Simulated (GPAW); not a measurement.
## How AlN absorbs and reflects light

Wanted: where AlN starts to absorb, how strongly, and its refractive index.

Method: DFT, PBE, plane-wave PAW (GPAW data sets), scalar-relativistic, RPA, optical limit, in GPAW 26.7.0.

## (1) Starting point

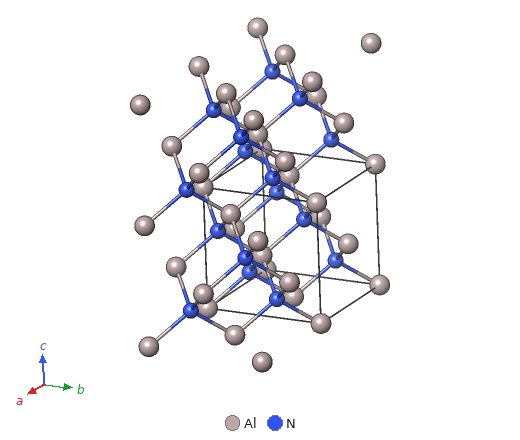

The cell as given, slightly off an axis (aluminium light grey, nitrogen blue). 2×1×2 cells are drawn. This picture shows the conventional cell, with its axes. Bonds to atoms that aren't drawn are left out. Some periodic images of atoms are drawn too.

Coordinates:

```
Al N
1.0
     0.00000    2.18399    2.18399
     2.18399    0.00000    2.18399
     2.18399    2.18399    0.00000
Al N
1 1
Direct
  0.00000 0.00000 0.00000
  0.25000 0.25000 0.25000
```

## (2) Ground state

The self-consistent density comes first; it also tells whether there is a gap, which decides the occupations and the need for a Drude term.

This step: DFT, PBE, plane-wave PAW (GPAW data sets), scalar-relativistic, ground state (GPAW 26.7.0).

The input, gs.py:

```python
from ase import Atoms
from ase.dft.bandgap import bandgap
from gpaw import GPAW, PW, FermiDirac

atoms = Atoms(['Al', 'N'],
              cell=[[0.000000000000, 2.183993559600, 2.183993559600],
                    [2.183993559600, 0.000000000000, 2.183993559600],
                    [2.183993559600, 2.183993559600, 0.000000000000]],
              scaled_positions=[[0.000000000000, 0.000000000000, 0.000000000000],
                                [0.250000000000, 0.250000000000, 0.250000000000]],
              pbc=[True, True, True])
atoms.calc = GPAW(mode=PW(500), xc='PBE', kpts={'size': (9, 9, 9), 'gamma': True},
                  occupations=FermiDirac(0.05), maxiter=150, txt='gs.txt')
print('energy (eV)', atoms.get_potential_energy())
print('Fermi level (eV)', atoms.calc.get_fermi_level())
print('valence electrons', atoms.calc.get_number_of_electrons())
print('gap (eV)', bandgap(atoms.calc, output=None)[0])
print('direct gap (eV)', bandgap(atoms.calc, direct=True, output=None)[0])
atoms.calc.write('gs.gpw')
```

Started as:

```sh
OMP_NUM_THREADS=1 python gs.py
```

Numbers of over 12 decimals in the logs are rounded to 6 here.

The program printed:

```text
__  _  _
 | _ |_)|_||  |
 |__||  | ||/\| - 26.7.0

Versions:
  Python: 3.12.14
  ASE:    3.29.0
  Numpy:  2.5.5
  Scipy:  1.18.1
  Libxc:  7.0.0

Input parameters:
  mode=PW(ecut=500.0),
  kpts=MonkhorstPack(size=(9, 9, 9), gamma=True),
  maxiter=150,
  occupations=Occupations(name='fermi-dirac', width=0.05, fixmagmom=False),
  xc=XC(name='PBE')

Diagonalizing LCAO Hamiltonian
Converting LCAO to pw mode

           N
       Al

Atoms  # Å, Bohr magnetons
|   | symbol |        x |        y |        z |    initial magnetic moments |
| 0 |     Al | 0.000000 | 0.000000 | 0.000000 | ( 0.0000,  0.0000,  0.0000) |
| 1 |      N | 1.091997 | 1.091997 | 1.091997 | ( 0.0000,  0.0000,  0.0000) |

Unit cell  # Å
| periodic |        x |        y |        z |  lengths |    angles |
|      yes | 0.000000 | 2.183994 | 2.183994 | 3.088633 | 60.000000 |
|      yes | 2.183994 | 0.000000 | 2.183994 | 3.088633 | 60.000000 |
|      yes | 2.183994 | 2.183994 | 0.000000 | 3.088633 | 60.000000 |

Number of symmetries: 24
Symmetry operations  # r_c * U_cc + t_c -> r_c
|    | kind |            matrix            |
|  0 |  E   |  1, 0, 0,  0, 1, 0,  0, 0, 1 |
|  1 |  σ   |  1, 0, 0,  0, 0, 1,  0, 1, 0 |
|  2 |  σ   |  1, 0,-1,  0, 1,-1,  0, 0,-1 |
|  3 |  C3  |  1, 0,-1,  0, 0,-1,  0, 1,-1 |
|  4 |  C3  |  1,-1, 0,  0,-1, 1,  0,-1, 0 |
|  5 |  σ   |  1,-1, 0,  0,-1, 0,  0,-1, 1 |
|  6 |  σ   |  0, 1, 0,  1, 0, 0,  0, 0, 1 |
|  7 |  C3  |  0, 1, 0,  0, 0, 1,  1, 0, 0 |
|  8 |  C2  |  0, 1,-1,  1, 0,-1,  0, 0,-1 |
|  9 |  S4  |  0, 1,-1,  0, 0,-1,  1, 0,-1 |
| 10 |  C3  |  0, 0, 1,  1, 0, 0,  0, 1, 0 |
| 11 |  σ   |  0, 0, 1,  0, 1, 0,  1, 0, 0 |
| 12 |  S4  |  0, 0,-1,  1, 0,-1,  0, 1,-1 |
| 13 |  C3  |  0, 0,-1,  0, 1,-1,  1, 0,-1 |
| 14 |  S4  |  0,-1, 1,  1,-1, 0,  0,-1, 0 |
| 15 |  C2  |  0,-1, 1,  0,-1, 0,  1,-1, 0 |
| 16 |  C3  |  0,-1, 0,  1,-1, 0,  0,-1, 1 |
| 17 |  S4  |  0,-1, 0,  0,-1, 1,  1,-1, 0 |
| 18 |  S4  | -1, 1, 0, -1, 0, 1, -1, 0, 0 |
| 19 |  C3  | -1, 1, 0, -1, 0, 0, -1, 0, 1 |
| 20 |  C3  | -1, 0, 1, -1, 1, 0, -1, 0, 0 |
| 21 |  S4  | -1, 0, 1, -1, 0, 0, -1, 1, 0 |
| 22 |  σ   | -1, 0, 0, -1, 1, 0, -1, 0, 1 |
| 23 |  C2  | -1, 0, 0, -1, 0, 1, -1, 1, 0 |

BZ-sampling:
  Number of BZ points: 729
  Number of IBZ points: 35

  Monkhorst-Pack size: [9, 9, 9]
  Monkhorst-Pack shift: [0, 0, 0]

K-points  # in reciprocal-cell coordinates
|     |                                coordinates |     weight |
|   0 | (  0.00000000,   0.00000000,   0.00000000) | 0.00137174 |
|   1 | (  0.11111111,   0.11111111,   0.00000000) | 0.00823045 |
|   2 | (  0.11111111,   0.11111111,   0.11111111) | 0.01097394 |
|   3 | (  0.22222222,   0.11111111,   0.11111111) | 0.01646091 |
|   4 | (  0.22222222,   0.22222222,   0.00000000) | 0.00823045 |
|   5 | (  0.22222222,   0.22222222,   0.11111111) | 0.03292181 |
|   6 | (  0.22222222,   0.22222222,   0.22222222) | 0.01097394 |
|   7 | (  0.33333333,   0.22222222,   0.11111111) | 0.03292181 |
|   8 | (  0.33333333,   0.22222222,   0.22222222) | 0.03292181 |
|   9 | (  0.33333333,   0.33333333,  -0.33333333) | 0.01646091 |
| ... |                                            |            |
|  34 | (  0.44444444,   0.44444444,   0.44444444) | 0.01097394 |

Plane wave coefficients: 540
Cutoff: 500.0 eV

Spin-components: 1 (collinear spins)
Bands:           8
Projectors:      10
Spin-degeneracy: 2
Datatype:        complex128

Parallelization:
  kpt:    1
  domain: 1
  band:   1

Density:
  Valence electrons: 8.0
  Components: 1
  Grid points: [16 16 16]
  Charge: 0.0  # |e|

Potential:
  Grid points: [16 16 16]

species:
  Al:
    name:    Aluminium
    id:
    Z:       13.0
    valence: 3
    core:    10
    charge:  0.0  # [|e|]
    compensation charges:
      type: gauss
      rc: 0.34  # [Å]
      lmax: 2
    cutoffs:
      filter: 1.91  # [Å]
      core: 2.36  # [Å]
    projectors
    | kind |    occ | energy [eV] | rcut [Å] |
    |   3s |  2.000 |      -7.753 |    1.085 |
    |   3p |  1.000 |      -2.712 |    1.085 |
    |    s |        |      19.459 |    1.085 |
    |    p |        |      24.499 |    1.085 |
    |    d |        |       0.000 |    1.085 |

    Using partial waves for Al as LCAO basis

  N:
    name:    Nitrogen
    id:
    Z:       7.0
    valence: 5
    core:    2
    charge:  0.0  # [|e|]
    compensation charges:
      type: gauss
      rc: 0.18  # [Å]
      lmax: 2
    cutoffs:
      filter: 1.11  # [Å]
      core: 0.96  # [Å]
    projectors
    | kind |    occ | energy [eV] | rcut [Å] |
    |   2s |  2.000 |     -18.583 |    0.603 |
    |   2p |  3.000 |      -7.089 |    0.529 |
    |    s |        |       8.629 |    0.603 |
    |    p |        |      20.123 |    0.529 |
    |    d |        |       0.000 |    0.577 |

    Using partial waves for N as LCAO basis

Reference energy: -8085.144769  # eV

eigensolver:
  PPCG
  Converge bands: occupied
  niter=2

density mixing:
  MSR1-Mixer
  Pratt-step length: 0.05
  Maximum mixing coefficient: 0.75
  Old densities: 10
  SVD Regularization: 0.005
  Good broyden scale: 1.0
  Trust region scale: 1.0
  Backstep threshold: 4.0
  History deletion threshold: 6.0
  Fourier metric: weight=20.0, sigma=0.015

occupation numbers:
  Fermi-Dirac:
    width: 0.0500  # eV

poisson solver:
  ecut: 4000.0  # eV

xc functional:
  name: PBE with 2 nearest neighbor stencil

convergence criteria:
- Maximum [total energy] change in last 3 cyles: 0.0005 eV / valence electron
- Maximum integral of absolute [dens]ity change: 0.0001 electrons / valence electron
- Maximum integral of absolute [eigenst]ate change: 4e-08 eV^2 / valence electron
maximum number of iterations: 150

SCF iterations
|iter     |      energy | eigst |  dens |
|iter:   1||  -16.041028 | -0.28 |       |
|iter:   2||  -15.569889 | -2.03 | -0.56 |
|iter:   3||  -14.196929 | -0.66 | -0.61 |
|iter:   4||  -14.206434 | -2.90 | -1.25 |
|iter:   5||  -14.211625 | -3.42 | -1.56 |
|iter:   6||  -14.211685 | -5.21 | -2.75 |
|iter:   7||  -14.211698c| -6.36 | -3.13 |
|iter:   8||  -14.211698c| -8.32c| -4.44c|

Converged in 8 steps
SCF loop duration: 1.844 s (0.231 s/step)
Energy contributions relative to reference atoms: (reference = -8085.144769)

Energy contributions:
  Kinetic:          14.603232
  Coulomb:         -11.684725
  Zero:             -0.069653
  External:          0.000000
  Xc:              -17.060553
  Entropy:          -0.000000
  Spinorbit:         0.000000
  ----------------------------
  Free energy:     -14.211698
  Extrapolated:    -14.211698

dipole moment: (-8.615108, -8.615108, -8.615108)  # |e|*Ang

Fermi level: 6.986
Eigenvalues  # (at kpt = [0.000, 0.000, 0.000])
| band index |      eig [eV] | occ [0-2] |
|          0 |        -9.073 |     2.000 |
|          1 |         6.011 |     2.000 |
|          2 |         6.011 |     2.000 |
|          3 |         6.011 |     2.000 |
|          4 |        10.122 |     0.000 |
|          5 |        18.554 |     0.000 |
|          6 |        18.554 |     0.000 |
|          7 |        18.554 |     0.000 |

Gap: 3.463 eV
Transition (v -> c):
  (s=0, k=0, n=3, [0.00, 0.00, 0.00]) -> (s=0, k=30, n=4, [0.44, 0.44, 0.00])
Direct/indirect transitions are different
Direct gap: 4.111 eV
Transition at: (s=0, k=0, n=3, [0.00, 0.00, 0.00])

--- standard output ---
energy (eV) -14.211698
Fermi level (eV) 6.986134
valence electrons 8.0
gap (eV) 3.462880
direct gap (eV) 4.110783
```

Wall time 3 s (1 thread of Arm Neoverse V2, shared host); peak memory 0.12 GiB.

This step gave:

```
energy                 : -14.21 eV
Fermi energy           : 6.986 eV
gap on the k-mesh      : 3.463 eV
direct gap on the mesh : 4.111 eV
electrons              : 8
```

There is a gap, 3.46 eV on this mesh (points off the mesh can give less), so no carriers' term is needed.

## (3) Bands for the response

The response needs many more empty bands than the density does.

This step: DFT, PBE, plane-wave PAW (GPAW data sets), scalar-relativistic, bands at fixed density (GPAW 26.7.0).

The input, nscf.py:

```python
from ase.dft.bandgap import bandgap
from gpaw import GPAW, FermiDirac

calc = GPAW('gs.gpw').fixed_density(kpts={'size': (14, 14, 14), 'gamma': True}, nbands=23, convergence={'bands': 17},
                                    occupations=FermiDirac(0.001), txt='nscf.txt')
print('gap (eV)', bandgap(calc, output=None)[0])
print('direct gap (eV)', bandgap(calc, direct=True, output=None)[0])
print('top band over the Fermi level (eV)', min(calc.get_eigenvalues(kpt=k)[16] for k in range(len(calc.get_ibz_k_points()))) - calc.get_fermi_level())
calc.write('full.gpw', mode='all')
```

Started as:

```sh
OMP_NUM_THREADS=1 python nscf.py
```

The program printed:

```text
Diagonalizing LCAO Hamiltonian
Converting LCAO to pw mode
convergence criteria:
- Maximum integral of absolute [eigenst]ate change: 4e-08 eV^2 / valence electron
maximum number of iterations: 150

SCF iterations
|iter     |      energy | eigst |  dens |
|iter:   1||             | +3.04 |       |
|iter:   2||             | +1.30 |       |
|iter:   3||             | -1.19 |       |
|iter:   4||             | -2.97 |       |
|iter:   5||             | -5.10 |       |
|iter:   6||             | -6.73 |       |
|iter:   7||             | -7.72c|       |
SCF steps: 7
  __  _  _
 | _ |_)|_||  |
 |__||  | ||/\| - 26.7.0

Versions:
  Python: 3.12.14
  ASE:    3.29.0
  Numpy:  2.5.5
  Scipy:  1.18.1
  Libxc:  7.0.0

Input parameters:
  mode=PW(ecut=500.0),
  convergence={'bands': 17},
  gpts=array([16, 16, 16]),
  kpts=MonkhorstPack(size=(14, 14, 14), gamma=True),
  maxiter=150,
  nbands=23,
  occupations=Occupations(name='fermi-dirac', width=0.001, fixmagmom=False),
  parallel={},
  xc=XC(name='PBE')

--- standard output ---
gap (eV) 3.278063
direct gap (eV) 4.110783
top band over the Fermi level (eV) 29.979854
```

It took 12 s on 1 thread; peak memory 0.16 GiB.

This step gave:

| Quantity | Value |
| --- | --- |
| gap on the k-mesh | 3.278 eV |

## (4) Dielectric function, RPA

Local fields let the induced charge screen the field inside the cell, which as a rule lowers ε, most along directions where the density is uneven.

This step: DFT, PBE, plane-wave PAW (GPAW data sets), scalar-relativistic, RPA, optical limit (GPAW 26.7.0).

The input, df.py:

```python
from gpaw.response.df import DielectricFunction

df = DielectricFunction('full.gpw', frequencies={'type': 'nonlinear', 'domega0': 0.03, 'omega2': 8},
                        ecut=60,
                        eta=0.1,
                        nbands=17,
                        txt='df.txt')
for direction in ['x']:
    df.get_dielectric_function(xc='RPA', direction=direction, filename=f'df_{direction}.csv')
```

Started as:

```sh
OMP_NUM_THREADS=1 python df.py
```

The program printed:

```text
Using integrator: PointIntegrator
NonLinearFrequencyDescriptor(from 0.000 to 50.622 eV, 467 points)
Nonperiodic BCs:  [False False False]
Using integrator: PointIntegrator
NonLinearFrequencyDescriptor(from 0.000 to 50.622 eV, 467 points)
Nonperiodic BCs:  [False False False]

Calculating chi0 body with:
    Ground state adapter containing:
    Number of spins: 1
    Number of kpoints: 2744
    Number of irreducible kpoints: 104
    Number of completely occupied states: 4
    Number of partially occupied states: 4

    Linear response parametrization:
    q_c: [0.0, 0.0, 0.0]
    Number of frequency points: 467
    Planewave cutoff: 60.0
    Number of bands: 17
    Number of planewaves: 15
    Broadening (eta): 0.1

Integrating chi0 body.

Symmetries of q_c:
    Direct symmetries (Uq -> q): 24
    Indirect symmetries (TUq -> q): 24
In total 48 allowed symmetries.

104 groups of equivalent kpoints. 96.209913% reduction.

Integral kind: spectral function

Calculating chi0 optical extensions with:
    Ground state adapter containing:
    Number of spins: 1
    Number of kpoints: 2744
    Number of irreducible kpoints: 104
    Number of completely occupied states: 4
    Number of partially occupied states: 4

    Linear response parametrization:
    Number of frequency points: 467
    Planewave cutoff: 60.0
    Number of bands: 17
    Number of planewaves: 15
    Broadening (eta): 0.1
Integrating chi0 head and wings.

Symmetries of q_c:
    Direct symmetries (Uq -> q): 24
    Indirect symmetries (TUq -> q): 24
In total 48 allowed symmetries.

104 groups of equivalent kpoints. 96.209913% reduction.

Integral kind: spectral function wings
```

Run time: 2.8 s. Hardware: 1 thread; peak memory 0.2 GiB.

Numbers from this step:

| Item | Value |
| --- | --- |
| electronic dielectric constant ε∞, mean over x, y and z (by symmetry where fewer were run) | 4.421 |
| main peak of Im epsilon, first axis | 7.288 eV |

Some rows of df_x.csv (energy; Re and Im without local fields; Re and Im with them):

```text
0.000000, 4.720074, 0.000000, 4.420968, -0.000000
0.555532, 4.737832, 0.006442, 4.437339, 0.005940
1.143969, 4.797064, 0.013871, 4.491981, 0.012804
1.768324, 4.912010, 0.023375, 4.598190, 0.021623
2.431988, 5.109966, 0.037286, 4.781675, 0.034637
3.138794, 5.451751, 0.062478, 5.100541, 0.058583
3.893091, 6.149103, 0.158388, 5.763978, 0.154597
4.699832, 6.991819, 0.977585, 6.497443, 1.002262
5.564682, 7.646135, 2.546215, 6.863484, 2.371918
6.494155, 7.296960, 5.701024, 6.688827, 5.201471
7.495775, 3.441064, 6.962343, 2.925733, 6.471829
8.578281, 0.165452, 4.274499, -0.179933, 3.735562
9.751884, 2.574148, 5.320328, 2.501698, 4.643991
11.028587, 1.679463, 6.485854, 1.486307, 4.817123
12.422601, -0.354671, 5.475971, 0.826148, 4.040137
13.950874, -1.689850, 2.615118, -1.019492, 2.818332
15.633783, -1.497059, 1.347725, -1.339969, 1.678875
17.496047, -0.839117, 0.690513, -0.741763, 0.826476
19.567954, -0.275844, 0.368500, -0.259046, 0.439394
```

The Im ε, E ∥ x has structure finer than the step of the table below, so its rows give means over 1 eV, whole bins alone (the curve runs from 0 to 21.9 eV). Peaks (eV: height): 7.3: 8.04, 8.0: 8.03, 10.0: 4.69, 11.0: 4.82, 13.2: 4.84.

Values under the direct gap are tails of Lorentzian lines. Im ε, E ∥ x against photon energy; means over each step:

```csv
photon energy (eV),"Im ε, E ∥ x"
1,0.0112
2,0.0260
3,0.0546
4,0.287
5,1.65
6,3.81
7,6.36
8,6.36
9,2.98
10,4.05
11,4.17
12,3.92
13,4.44
14,3.16
15,2.54
16,1.49
17,1.04
18,0.786
19,0.510
20,0.410
21,0.365
```

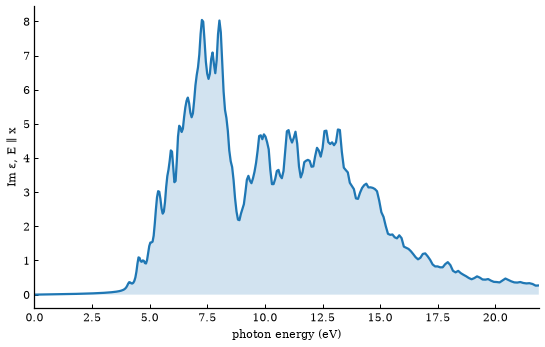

Im ε, E ∥ x against photon energy.

Table of Re ε, E ∥ x by photon energy:

| photon energy (eV) | Re ε, E ∥ x |
| --- | --- |
| 0 | 4.42 |
| 2 | 4.65 |
| 4 | 5.92 |
| 6 | 6.27 |
| 8 | 1.88 |
| 10 | 1.49 |
| 12 | 0.840 |
| 14 | -0.856 |
| 16 | -1.37 |
| 18 | -0.713 |
| 20 | -0.174 |

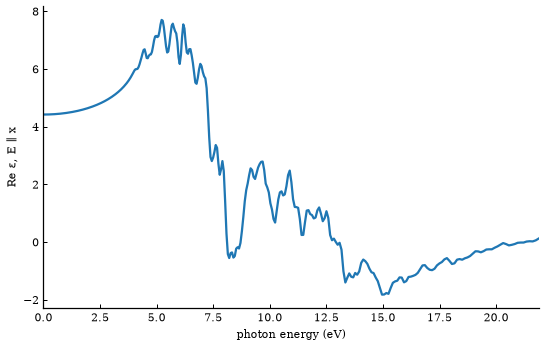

Re ε, E ∥ x against photon energy.

The refractive index n and extinction k by photon energy:

```
photon energy (eV)      n        k
                 0   2.10        0
                 1   2.12  0.00261
                 2   2.16  0.00593
                 3   2.24   0.0117
                 4   2.43   0.0479
                 5   2.68    0.272
                 6   2.61    0.748
                 7   2.71     1.14
                 8   2.23     1.76
                 9   1.59    0.771
                10   1.78     1.30
                11   1.85     1.30
                12   1.54     1.23
                13   1.46     1.50
                14   1.02     1.38
                15  0.825     1.58
                16  0.569     1.30
                17  0.534     1.10
                18  0.468    0.966
                19  0.329    0.699
                20  0.344    0.540
                21  0.410    0.438
```

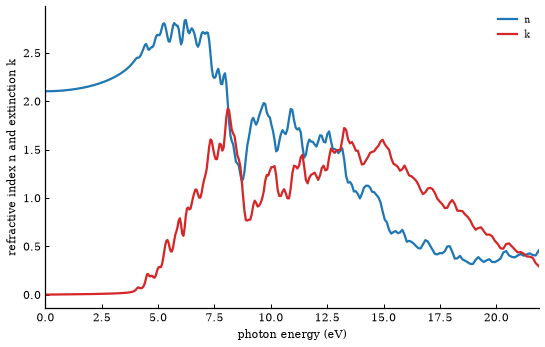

Refractive index n and extinction k against photon energy.

The Im ε, E ∥ x has structure finer than the step of the table below, so its rows give means over 1 eV, whole bins alone (the curve runs from 0 to 21.9 eV). Peaks (eV: height): without local fields 5.9: 4.62, 7.3: 8.49, 8.0: 8.81, 9.8: 5.32, 11.0: 6.56, 12.6: 6.20; with local fields 7.3: 8.04, 8.0: 8.03, 10.0: 4.69, 11.0: 4.82, 13.2: 4.84.

Values under the direct gap are tails of Lorentzian lines. Im ε, E ∥ x against photon energy; means over each step:

```
photon energy (eV)  without local fields  with local fields
                 1                0.0121             0.0112
                 2                0.0281             0.0260
                 3                0.0582             0.0546
                 4                 0.286              0.287
                 5                  1.68               1.65
                 6                  4.13               3.81
                 7                  6.86               6.36
                 8                  6.91               6.36
                 9                  3.64               2.98
                10                  4.53               4.05
                11                  5.53               4.17
                12                  5.47               3.92
                13                  4.78               4.44
                14                  2.90               3.16
                15                  1.93               2.54
                16                  1.19               1.49
                17                 0.856               1.04
                18                 0.602              0.786
                19                 0.403              0.510
                20                 0.350              0.410
                21                 0.312              0.365
```

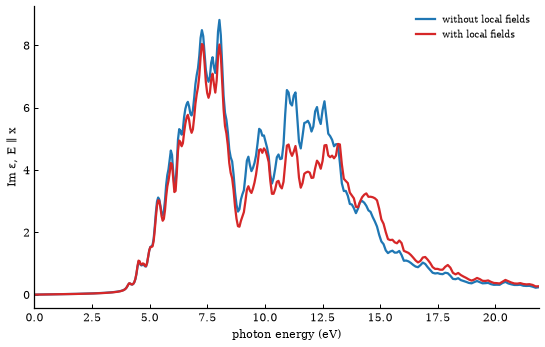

Im ε, E ∥ x, plotted against photon energy.

The loss function −Im 1/ε at q → 0, E ∥ x has structure finer than the step of the table below, so its rows give means over 2 eV, whole bins alone (the curve runs from 0 to 21.9 eV). Peaks (eV: height): 20.2: 2.62, 21.8: 3.61.

Values under the direct gap are tails of Lorentzian lines. The loss function −Im 1/ε at q → 0, E ∥ x by energy loss; means over each step:

```
energy loss (eV)  loss function −Im 1/ε at q → 0, E ∥ x
               2                                0.00122
               4                                 0.0101
               6                                 0.0604
               8                                  0.180
              10                                  0.207
              12                                  0.229
              14                                  0.269
              16                                  0.405
              18                                  0.764
              20                                   2.01
```

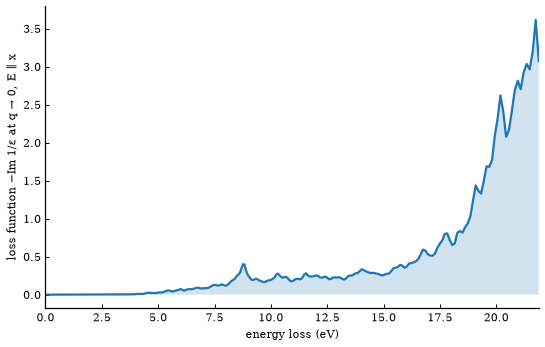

Loss function −Im 1/ε at q → 0, E ∥ x, plotted against energy loss.

At chosen wavelengths:

| wavelength (nm) | n | k | R (%) | 1/α |
| --- | --- | --- | --- | --- |
| 1550 | 2.11 | 0.002 | 12.7 | 60 µm |
| 800 | 2.13 | 0.004 | 13.1 | 15 µm |
| 633 | 2.15 | 0.006 | 13.4 | 8.7 µm |
| 405 | 2.25 | 0.012 | 14.8 | 2.6 µm |
| 365 | 2.30 | 0.016 | 15.5 | 1.8 µm |
| 308 | 2.44 | 0.054 | 17.6 | 455 nm |
| 193 | 2.72 | 0.886 | 25.6 | 17 nm |

Below the direct gap, k and the depth come from the tails of the Lorentzian lines, not from transitions.

Rows near the edge hang on the gap, which this functional as a rule makes too small, and phonon-assisted absorption is left out.

## (5) Outcome

| Item | Value |
| --- | --- |
| electronic dielectric constant ε∞, mean over x, y and z (by symmetry where fewer were run) (RPA) | 4.42 |
| main peak of Im epsilon, first axis | 7.29 eV |

What this shows: At this level (PBE, RPA) AlN has ε∞ = 4.42 and n = 2.11 at 1550 nm, and Im ε peaks at 7.3 eV. On the mesh the gap is 3.28 eV and the least direct gap 4.11 eV, so on this mesh the band edges lie at different points. Local fields change the static value along x from 4.72 to 4.42 (-6 %). Distinct maxima of Im ε, read by a parabola through the highest points, lie at 6.65 eV (5.8), 7.29 eV (8.1), 7.72 eV (7.1) and 8.03 eV (8.0). Excitons and phonon-assisted transitions are missing; PBE gaps are as a rule too small, which pulls the onset down and ε∞ up. The sum runs over mesh points, so small or evenly spaced maxima can still be ripples of the mesh.

[Machine, clock and banner lines and Python warnings are left out of the logs.]

[Logs are printed without paths, hosts, clocks, repeated set-up lines and the standing remarks that a program may print on its own settings, such as how far it seeks lower states.]

[Hosts, paths, dates, database ids (printed as entryN), source tags and the programs' standing remarks are cut or masked in the printed files.]
